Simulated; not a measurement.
# λ, α²F and ρ(T) of MgB2 (P6/mmm)

Question: is the lattice of MgB2 (P6/mmm) stable, and if so, what are its coupling constant and resistivity?

Main program and level: unnamed code; DFT PBE, scalar-relativistic, plane waves, PAW.

**What experiment says.**

For MgB2 (Mg11B2 powder reacted from 11B and Mg at 850 C under 50 bar argon), “Identification and Characterization of Two Energy Gaps in Superconducting MgB2 by Specific-Heat Measurements” (2001, arxiv:cond-mat/0107072) gives, by low-temperature specific heat in magnetic fields to 9 T: Sommerfeld coefficient γ (normal-state electronic coefficient per mol formula unit …) 2.6 ± 0.1 mJ/(mol K²).

## 1. The structure

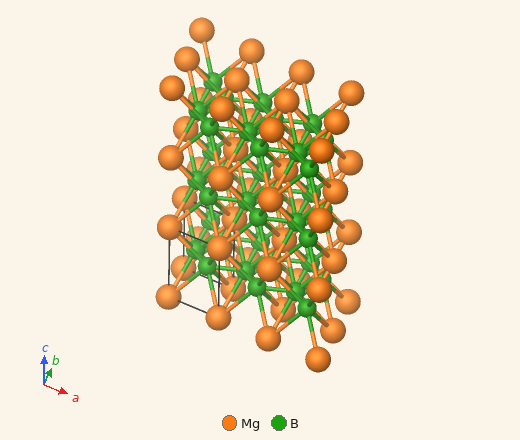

The starting structure, seen slightly off an axis (magnesium orange, boron green). 3×2×3 cells are drawn. Some periodic images of atoms are drawn too.

## 2. A first look on a coarse mesh

A single point on a coarse mesh shows the starting pressure, whether the crystal is a metal and what a step costs.

File input.yaml:

```yaml
crystal:
  lattice:
    - [3.085, 0.0, 0.0]
    - [-1.5425, 2.6716883707, 0.0]
    - [0.0, 0.0, 3.523]
  atoms:
    - { symbol: Mg, position: [0.0, 0.0, 0.0] }
    - { symbol: B, position: [0.3333333333, 0.6666666667, 0.5] }
    - { symbol: B, position: [0.6666666667, 0.3333333333, 0.5] }
kpoints:
  mp_grid: { grid: [6, 6, 6] }
hamiltonian:
  xc: pbe
scf:
  occupations: { method: gaussian, width: 0.1 }
output:
  forces: true
  stress: true
  eigenvalues: true
```

Run with:

```bash
> dft run input.yaml --threads 8 --pin off --max-ram 16384MiB --backend cpu --events-out ev --progress --plain --runs-dir out
```

Numbers of over 12 decimals in the logs are rounded to 6 here.

Log:

```text
[the first part of the log is left out]
E sigma→0 (E₀):  -2236.028513 eV
Entropy (-TS):   -0.003276 eV (-1.092 meV/atom)
Fermi energy:    9.315856 eV
--- Per-component energies (eV) ---
  E_band       = -293.614479
  E_kinetic    = 173.773495
  E_local      = -1521.306895  (includes V_loc(G=0)·N_el)
  E_nonlocal   = 118.019213
  E_hartree    = 541.461468
  E_xc         = -94.125634
  E_vxc        = -114.881930  (∫ρ·V_xc dr)
  E_paw        = -448.987472  (= ΣΔE_a)
  E_vpaw       = -32.141152  (= ΣTr[D̂ρ^β])
  E_aug_tail   = -0.000013  (compensation charges beyond the density's cutoff)
  E_ewald      = -1004.861037
  E_smearing   = -0.003276  (= −TS)
  E_closure    = 0.000000  (closes the sum)
  Σ components = -2236.030151   (vs F -2236.030151, Δ=0.00e0)
--- Forces (eV/Å), atoms counted from 1 ---
  atom   1  Mg     0.00000000    -0.00000000     0.00000000
  atom   2  B      0.00000000    -0.00000000     0.00000000
  atom   3  B      0.00000000     0.00000000     0.00000000
  max |Σ_I F_I| component: 9.25e-18 eV/Å
--- Stress (GPa, compression-positive) ---
       -0.625890       0.000000       0.000000
        0.000000      -0.625890       0.000000
        0.000000       0.000000      -1.548592
  P = ⅓ Tr σ = -0.9335 GPa (-9.335 kbar)
--- Band table (eV; the first three rows and the last of 28) ---
  k-point 0: bands = ["-65.9703", "-32.7194", "-32.7194", "-32.7018", "-3.1668", "6.3100", "9.6172", "9.6172", "10.8787", "15.5515", "15.5515", "17.2991"]
  k-point 1: bands = ["-65.9702", "-32.7193", "-32.7193", "-32.7037", "-2.9295", "4.8046", "9.7056", "9.7056", "12.9432", "15.6291", "15.6291", "17.2667"]
  k-point 2: bands = ["-65.9701", "-32.7190", "-32.7190", "-32.7074", "-2.3177", "2.7665", "9.8936", "9.8936", "15.7969", "15.7969", "16.6042", "17.2005"]
  k-point 27: bands = ["-65.9663", "-32.7460", "-32.7460", "-32.7020", "2.8854", "2.8854", "4.0958", "7.2272", "7.2272", "12.7840", "20.8832", "21.1280"]
```

The job ended after 0.17 s (8 threads of Intel Xeon 6975P-C (Granite Rapids), shared host; peak memory 0.32 GiB).

Numbers from this step:

```
pressure          : -0.9335 GPa
volume per atom   : 9.679 Å³
metallic on mesh  : yes
gap on the k-mesh : 0 eV
```

The start is at -0.93 GPa on this mesh and has no gap.

## 3. Relaxation

Lattice constant and positions set the bands and the force constants, so the cell is relaxed first.

input.yaml, as its differences from that of step 2:

```diff
@@ -10,3 +10,3 @@
 kpoints:
-  mp_grid: { grid: [6, 6, 6] }
+  mp_grid: { grid: [12, 12, 8] }
 hamiltonian:
@@ -19 +19,6 @@
   eigenvalues: true
+relax:
+  adjacent_minimum: "off"
+  f_tol: 0.005
+  max_steps: 80
+  cell: { stress_tol: 0.05 }
```

Log:

```text
[...]
Crystal: 3 atoms, lattice volume = 29.037 Å³
Basis set: ecut = 420 eV, 563 PW (Γ), exchange–correlation on 48×48×48 points (8 copies of the dense FFT grid, shifted against one another)
Bands: 12, of which v1, the nominal top of the filled ones, is band 8 counted from 1 (7 counted from 0)
Symmetry: 24 space group operations
[...]
k-points: 95 of 1152
[...]
SCF iter   1: F=—  HF=-2236.021300 eV  |F-HF|=—  |Δ(HF+E_count)|=         —  Δρ=1.30e-3  dr2=2.43e-4  ethr=1.77e-3  ⟨swp⟩=5.0  Hψ=6068  notcnv=0
[...]
SCF iter   6: F=-2236.022215 eV  HF=-2236.022215 eV  |F-HF|=3.32e-8  |Δ(HF+E_count)|=   7.62e-8  Δρ=1.28e-5  dr2=1.77e-8  ethr=6.25e-10  ⟨swp⟩=5.1  Hψ=5129  notcnv=0
SCF 1 converged in 6 iterations: F = -2236.022215 eV  dr2 = 1.77e-8
[...]
relax step   1: F+E_penalty+E_count = -2236.02221473 eV  Δ(F+E_penalty+E_count) = +0.000e0 eV  max|allowed force component| = 3.238e-16 eV/Å  Δτ_max = 0.0000 Å  P = -1.002 GPa  Ω = 29.037 Å³  (6 SCF iters, dr2 threshold 1.00e-7 eV, accepted)
Crystal: 3 atoms, lattice volume = 28.903 Å³
[...]
iter 1 solved again at ethr=1.16e-6 eV; its pass at ethr=3.10e-3 eV (dr2=1.86e-4 eV) is discarded
[...]
SCF iter   4: F=-2236.022907 eV  HF=-2236.022907 eV  |F-HF|=8.77e-9  |Δ(HF+E_count)|=   2.90e-7  Δρ=6.53e-6  dr2=7.14e-9  ethr=1.87e-9  ⟨swp⟩=5.0  Hψ=4826  notcnv=0
SCF 2 converged in 4 iterations: F = -2236.022907 eV  dr2 = 7.14e-9
relax step   2: F+E_penalty+E_count = -2236.02290722 eV  Δ(F+E_penalty+E_count) = -6.925e-4 eV  max|allowed force component| = 1.419e-16 eV/Å  Δτ_max = 0.0000 Å  P = -0.331 GPa  Ω = 28.903 Å³  energy of the carried Pulay correction = +1.496e-4 eV  (4 SCF iters, dr2 threshold 3.00e-7 eV, accepted)
Crystal: 3 atoms, lattice volume = 28.841 Å³
[...]
SCF iter   3: F=-2236.023043 eV  HF=-2236.023043 eV  |F-HF|=8.10e-8  |Δ(HF+E_count)|=   3.90e-7  Δρ=1.97e-5  dr2=8.10e-8  ethr=1.87e-9  ⟨swp⟩=5.0  Hψ=5043  notcnv=0
SCF 3 converged in 3 iterations: F = -2236.023043 eV  dr2 = 8.10e-8
relax step   3: F+E_penalty+E_count = -2236.02304279 eV  Δ(F+E_penalty+E_count) = -1.356e-4 eV  max|allowed force component| = 3.084e-17 eV/Å  Δτ_max = 0.0000 Å  P = +0.004 GPa  Ω = 28.841 Å³  energy of the carried Pulay correction = +2.207e-4 eV  (3 SCF iters, dr2 threshold 3.00e-7 eV, accepted)
[...]
SCF iter   5: F=-2236.022837 eV  HF=-2236.022837 eV  |F-HF|=1.36e-12  |Δ(HF+E_count)|=  2.73e-12  Δρ=9.19e-8  dr2=8.20e-13  ethr=1.00e-12  ⟨swp⟩=5.1  Hψ=4169  notcnv=0
SCF 4 converged in 5 iterations: F = -2236.022837 eV  dr2 = 8.20e-13
relax step   4: F+E_penalty+E_count = -2236.02283723 eV  Δ(F+E_penalty+E_count) = +2.056e-4 eV  max|allowed force component| = 2.776e-17 eV/Å  Δτ_max = 0.0000 Å  P = -0.002 GPa  Ω = 28.841 Å³  stress off target by 1.47e-2 GPa  SCF on the basis re-selected at this cell (its energy is not comparable with the rows above)  (5 SCF iters)
basis re-selected at this cell: Δ(F+E_penalty+E_count) = +2.056e-4 eV, ΔP = -0.006 GPa vs the last step (what re-selecting the basis moved, of the pressure what is left beyond the Pulay correction that the steps carried, after the strain that the cell walked since its last selection, with what the two solves' SCF thresholds leave and, on support functions, any second-order correction that the steps lacked; it is no m [...]
SCF converged after 5 iterations
Free energy (F): -2236.022837 eV
[...]
Internal energy: -2236.018176 eV  (E = F + TS)
E sigma→0 (E₀):  -2236.020506 eV
Entropy (-TS):   -0.004662 eV (-1.554 meV/atom)
Fermi energy:    9.329850 eV
[...]
--- Stress (GPa, compression-positive) ---
        0.003702       0.000000       0.000000
        0.000000       0.003702       0.000000
        0.000000       0.000000      -0.014675
  P = ⅓ Tr σ = -0.0024 GPa (-0.024 kbar)
--- Band table (eV; the first three rows and the last of 95) ---
  k-point 0: bands = [... 4 lower, -3.1480, 6.3684, 9.6657, 9.6657, 10.9854, 15.6283, 15.6283, 17.4306]
  k-point 1: bands = [... 4 lower, -3.0124, 5.3991, 9.7172, 9.7172, 12.2716, 15.6726, 15.6726, 17.4073]
  k-point 2: bands = [... 4 lower, -2.6328, 3.7772, 9.8470, 9.8470, 14.8338, 15.7852, 15.7852, 17.3512]
  k-point 94: bands = [... 4 lower, 2.9249, 2.9249, 4.1182, 7.2944, 7.2944, 12.9021, 20.9889, 21.2474]
--- Relaxed structure (3 steps of the walk, 3 accepted, 1 SCFs on fresh bases) ---
  F+E_penalty+E_count = -2236.02283723 eV   max|allowed force component| = 2.776e-17 eV/Å   (the final SCF, on the basis selected at the relaxed cell)
  cell:  # Å, volume = 28.8406 Å³
    - [3.078536, 0.0, 0.0]
    - [-1.539268, 2.666091, 0.0]
    - [0.0, 0.0, 3.513871]
  atoms:
    - { symbol: Mg, position: [0, 0, 0.0] }
    - { symbol: B, position: [0.333333, 0.666667, 0.5] }
    - { symbol: B, position: [0.666667, 0.333333, 0.5] }
```

It took 0.84 s on 8 threads; peak memory 0.4 GiB.

The steps of the relaxation:

```csv
step,energy less that of the first step (eV),largest force component (eV/Å),pressure (GPa),volume (Å³)
1,0.0000,0.0000,-1.00,29.04
2,-0.0007,0.0000,-0.33,28.90
3,-0.0008,0.0000,0.00,28.84
4*,-0.0006,0.0000,0.00,28.84
```

Relaxation steps marked * repeat the geometry before them on a plane-wave basis chosen anew for their cell, so energy and pressure can jump there.

The run keeps the 24 symmetry operations that it works with, so distortions that break them were not tested.

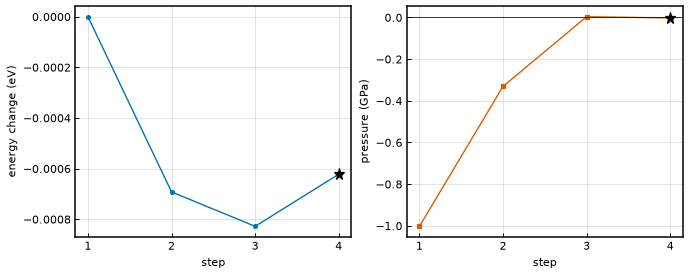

Energy and pressure along the relaxation. Stars mark steps on a basis chosen anew.

```csv
"conventional cell, symmetrised",before,after,change
a (Å),3.085,3.079,-0.2 %
b (Å),3.085,3.079,-0.2 %
c (Å),3.523,3.514,-0.3 %
volume (Å³/atom),9.68,9.61,-0.7 %
```

The relaxed structure:

```xyz
3
Lattice="3.0785 0.0000 0.0000 -1.5393 2.6661 0.0000 0.0000 0.0000 3.5139" Properties=species:S:1:pos:R:3 pbc="T T T"
Mg    0.0000    0.0000    0.0000
B     0.0000    1.7774    1.7569
B     1.5393    0.8887    1.7569
```

This step gave:

```
pressure        : -0.002424 GPa
volume per atom : 9.614 Å³
```

The largest force is now zero by symmetry and the largest stress component 0.015 GPa.

## 4. Relaxing tightly for phonons

No force is left; the cell is relaxed once more with another smearing and tight thresholds.

input.yaml, the sections that differ from step 3:

```yaml
crystal:
  lattice:
    - [3.0785362401, 0.0, 0.0]
    - [-1.5392681201, 2.6660905904, 0.0]
    - [0.0, 0.0, 3.513870558]
  atoms:
    - { symbol: Mg, position: [0.0, 0.0, 0.0] }
    - { symbol: B, position: [0.3333333333, 0.6666666667, 0.5] }
    - { symbol: B, position: [0.6666666667, 0.3333333333, 0.5] }
scf:
  occupations: { method: methfessel_paxton, width: 0.2 }
relax:
  adjacent_minimum: "off"
  f_tol: 0.001
  max_steps: 60
  cell: { stress_tol: 0.01 }
# kpoints, hamiltonian, output: as in step 3
```

Log:

```text
[the first part of the log is left out]
  E_vxc        = -115.020619  (∫ρ·V_xc dr)
  E_paw        = -448.967936  (= ΣΔE_a)
  E_vpaw       = -32.083553  (= ΣTr[D̂ρ^β])
  E_aug_tail   = -0.000012  (compensation charges beyond the density's cutoff)
  E_ewald      = -1007.116554
  E_smearing   = -0.001444  (= −TS)
  E_closure    = -0.000000  (closes the sum)
  Σ components = -2236.021381   (vs F -2236.021381, Δ=0.00e0)
[...]
--- Stress (GPa, compression-positive) ---
       -0.006349      -0.000000       0.000000
       -0.000000      -0.006349       0.000000
        0.000000       0.000000       0.003835
  P = ⅓ Tr σ = -0.0030 GPa (-0.030 kbar)
--- Band table (eV; the first three rows and the last of 95) ---
[...]
--- Relaxed structure (2 steps of the walk, 2 accepted, 1 SCFs on fresh bases) ---
[...]
cell:  # Å, volume = 28.8426 Å³
    - [3.078295, 2.8865224665600743e-11, 0.0]
    - [-1.539148, 2.665882, 0.0]
    - [0.0, 0.0, 3.514654]
  atoms:
    - { symbol: Mg, position: [0, 0, 0.0] }
    - { symbol: B, position: [0.333333, 0.666667, 0.500000] }
    - { symbol: B, position: [0.666667, 0.333333, 0.500000] }
```

Wall time 0.65 s (8 threads); peak memory 0.39 GiB.

Little changed from the start: no atom moved by 0.005 Å and no cell edge by 0.1 %.

This step gave:

```yaml
pressure: -0.002954 GPa
```

The largest force is now zero by symmetry and the largest stress component 0.0063 GPa, small enough for phonons.

## 5. Phonons: q 2×2×1, k 6×6×5

Couplings are defined for a stable lattice alone, so phonons come first.

File input.yaml:

```yaml
crystal:
  lattice:
    - [3.0782954106, 0.0, 0.0]
    - [-1.5391477053, 2.6658820259, 0.0]
    - [0.0, 0.0, 3.5146541934]
  atoms:
    - { symbol: Mg, position: [0.0, 0.0, 0.0] }
    - { symbol: B, position: [0.3333333333, 0.6666666667, 0.5] }
    - { symbol: B, position: [0.6666666667, 0.3333333333, 0.5] }
kpoints:
  mp_grid: { grid: [6, 6, 5] }
hamiltonian:
  xc: pbe
scf:
  occupations: { method: methfessel_paxton, width: 0.2 }
output:
  eigenvalues: true
phonons:
  method: dfpt
  qmesh: [2, 2, 1]
  temperatures: { t_max: 1000, t_step: 50 }
  qpath:
    path:
      - [[0.0, 0.0, 0.0], [0.5, 0.0, 0.0], [0.33333333, 0.33333333, 0.0], [0.0, 0.0, 0.0], [0.0, 0.0, 0.5], [0.5, 0.0, 0.5], [0.33333333, 0.33333333, 0.5], [0.0, 0.0, 0.5]]
      - [[0.5, 0.0, 0.5], [0.5, 0.0, 0.0]]
      - [[0.33333333, 0.33333333, 0.5], [0.33333333, 0.33333333, 0.0]]
    npoints: 10
```

Log:

```text
[...]
Crystal: 3 atoms, lattice volume = 28.843 Å³
Basis set: ecut = 420 eV, 563 PW (Γ), exchange–correlation on 48×48×48 points (8 copies of the dense FFT grid, shifted against one another)
Bands: 12, of which v1, the nominal top of the filled ones, is band 8 counted from 1 (7 counted from 0)
Symmetry: 24 space group operations
k-points: 21 of 180
[...]
SCF iter   1: F=—  HF=-2236.002417 eV  |F-HF|=—  |Δ(HF+E_count)|=         —  Δρ=3.33e-3  dr2=1.71e-3  ethr=1.77e-3  ⟨swp⟩=5.0  Hψ=1317  notcnv=0
[...]
SCF iter   8: F=-2236.003213 eV  HF=-2236.003213 eV  |F-HF|=0.00e0  |Δ(HF+E_count)|=  6.37e-12  S|Δr|=    0.00e0  Δρ=6.16e-8  dr2=3.22e-13  ethr=1.00e-12  ⟨swp⟩=5.0  Hψ=912  notcnv=0
SCF 1 converged in 8 iterations: F = -2236.003213 eV  dr2 = 3.22e-13
[...]
phonons: the bands overlap, so this run is a metal and interpolates without the dipole-dipole term. If the crystal is really an insulator or semiconductor, its LO-TO splitting is missing
NSCF: frozen V_eff on 21 k-points
[...]
DFPT response loops at q = (0, 0, 0) (fractional): preconditioner auto → Kerker (q_TF=auto, 2.473 Å⁻¹) (partly filled bands, converged f_vac=0.000); β = 1.00, the filter's whole step (`scf.mixing.beta` (0.50) is not read by the response loops under this deck's `scf.mixing.preconditioner`; to damp them name `kerker` or `kerker_dos`, under which they read `scf.mixing.beta`, and type it under 1.00, their step now; both keys bind the ground state too); Broyden in place of MSR1
[...]
SCF converged after 8 iterations
Stability not checked: this state was not tested for a lower state beside it, because cold or Methfessel-Paxton smearing, or corrected tetrahedra, fill the levels in a way that the test cannot read (fill_not_monotonic; see scf.lower_state_search)
Free energy (F): -2236.003213 eV
[...]
Internal energy: -2236.001399 eV  (E = F + TS)
E sigma→0 (E₀):  -2236.002759 eV
Entropy (-TS):   -0.001814 eV (-0.605 meV/atom)
Fermi energy:    9.253288 eV
[...]
--- Band table (eV; the first three rows and the last of 21) ---
  k-point 0: bands = [... 4 lower, -3.1501, 6.3609, 9.6653, 9.6653, 10.9747, 15.6306, 15.6306, 17.4276]
  k-point 1: bands = [... 4 lower, -2.8116, 4.4152, 9.7887, 9.7887, 13.7281, 15.7370, 15.7370, 17.3720]
  k-point 2: bands = [... 4 lower, -2.0413, 2.2275, 10.0040, 10.0040, 15.9262, 15.9262, 17.2817, 18.1514]
  k-point 20: bands = [... 4 lower, 2.8065, 2.8065, 4.0433, 7.5784, 7.5784, 13.1796, 20.8480, 20.8480]
--- Phonons (Γ-DFPT): 4 representative perturbations + reference (Σ response iterations 12) ---
  ASR residual: 4.810e-5 → 0.000e0 eV/Å²; symmetrization residual: 1.895e-6 eV/Å²
  ASR residual per site (eV/Å²): 4.81e-5 6.13e-6 6.13e-6
  Γ frequencies (cm⁻¹): 0.00 0.00 0.00 337.67 337.67 392.26 694.30 804.78 804.78
--- Phonons (arbitrary-q DFPT): 2 irreducible q on the 2×2×1 mesh ---
  q = [0.0000, 0.0000, 0.0000] (star 1, of the zone-centre solve; hermiticity 2.69e-7, symmetrization 4.28e-13): -0.00 0.00 0.00 337.67 337.67 392.26 694.30 804.78 804.78
  q = [0.0000, -0.5000, 0.0000] (star 3, 6 solved perturbations on 39 of 180 k-point pairs; hermiticity 1.37e-7, symmetrization 5.90e-15): 253.78 257.76 329.57 429.05 460.13 473.22 654.72 702.49 768.00
  sum rule: each row above includes the acoustic sum rule's correction from the zone centre's row sums; it moved no ω² by more than (0.73 cm⁻¹)²
  mesh force constants: q→R imaginary residual 6.84e-18; ASR residual 4.810e-5 → 0.000e0 eV/Å²; symmetrization residual 2.842e-14 eV/Å²
  interpolated dispersion: 93 rows × 9 modes
  density of states and harmonic sums: on the 24×24×18 q-mesh, interpolated from the force constants of a 2×2×1 supercell (no non-analytic term)
  largest difference from the sums on the solved wave vectors: F 8.57e-2 eV, S 1.50e-4 and C_V 6.46e-5 eV/K
  zero-point energy: 0.261347 eV/cell   skipped modes (ω ≤ 0): 3   left out of the sums: 3.22e-5 of the cell's modes: C_V's classical limit lies that fraction below 3 k_B per atom; for a crystal, a wire or a layer, F and S can be off by more, and a phonons.interpolated_qmesh denser along its periods is the remedy for the sampling
```

Elapsed: 1.4 s, on 8 threads; peak memory 0.44 GiB.

Reading the cycles: dr2 is the Hartree energy of the density residual (eV), the measure of convergence; HF is the Harris–Foulkes estimate of the energy, which meets the free energy F at convergence.

Numbers from this step:

```
zero point energy                                                              : 0.2613 eV/cell
share of imaginary modes in the plain interpolation between solved wavevectors : 0
highest frequency, solved or plainly interpolated                              : 808.5 cm⁻¹
Debye temperature (second moment)                                              : 943 K
```

Solved on the 2×2×1 mesh alone; all other wavevectors are interpolated, and an axis with one point has no dispersion of its own. The phonon branches at the labelled points (cm⁻¹):

```csv
point,branch 1,branch 2,branch 3,branch 4,branch 5,branch 6,branch 7,branch 8,branch 9
Γ,0,0,0,338,338,392,694,805,805
M,254,258,330,429,460,473,655,702,768
K,258,300,300,440,440,628,666,666,696
Γ,0,0,0,338,338,392,694,805,805
A,232,232,246,246,269,285,694,805,805
L,259,260,334,429,460,472,652,702,766
H,258,307,307,440,440,628,662,662,696
A,232,232,246,246,269,285,694,805,805
jump to L,259,260,334,429,460,472,652,702,766
M,254,258,330,429,460,473,655,702,768
jump to H,258,307,307,440,440,628,662,662,696
K,258,300,300,440,440,628,666,666,696
```

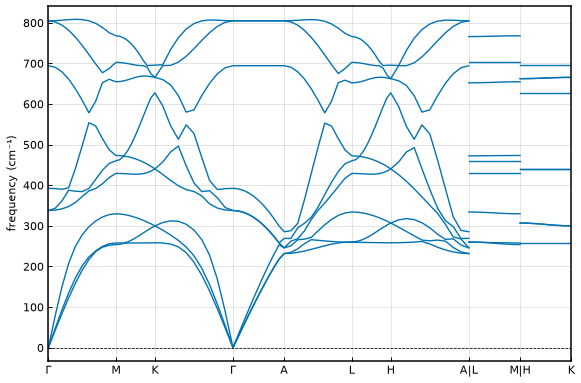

Phonon branches along the path.

Lowest modes at the softest wavevector of the mesh. The modes at q = (0.000, 0.500, 0.000) (shares of kinetic energy by element, %):

```csv
mode,frequency (cm⁻¹),Mg %,B %
1,253.8,99,1
2,257.8,99,1
3,329.6,99,1
4,429.0,0,100
5,460.1,0,100
6,473.2,1,99
```

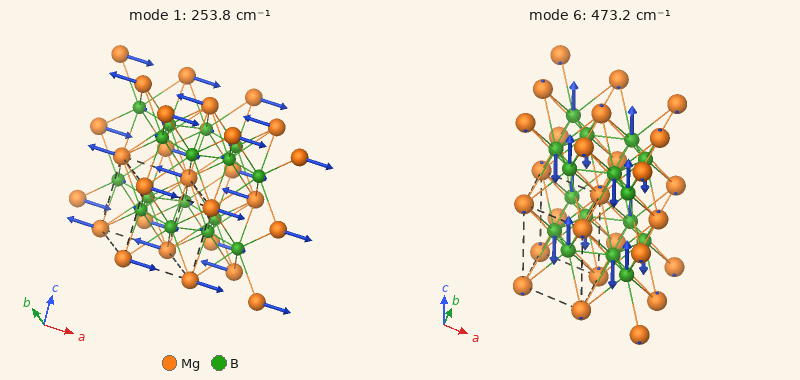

Displacement patterns of modes 1 and 6 at q = (0.000, 0.500, 0.000); arrows are exaggerated. 2×2×2 cells are drawn. Some periodic images of atoms are drawn too.

Among the solved wavevectors the lowest mode, translations apart, is 254 cm⁻¹, so these are real on this k mesh.

[end of part 1 of 2]

[Logs are printed without paths, hosts, clocks, repeated set-up lines and the standing remarks that a program may print on its own settings, such as how far it seeks lower states.]

[Hosts, paths, dates, database ids (printed as entryN), source tags and the programs' standing remarks are cut or masked in the printed files.]
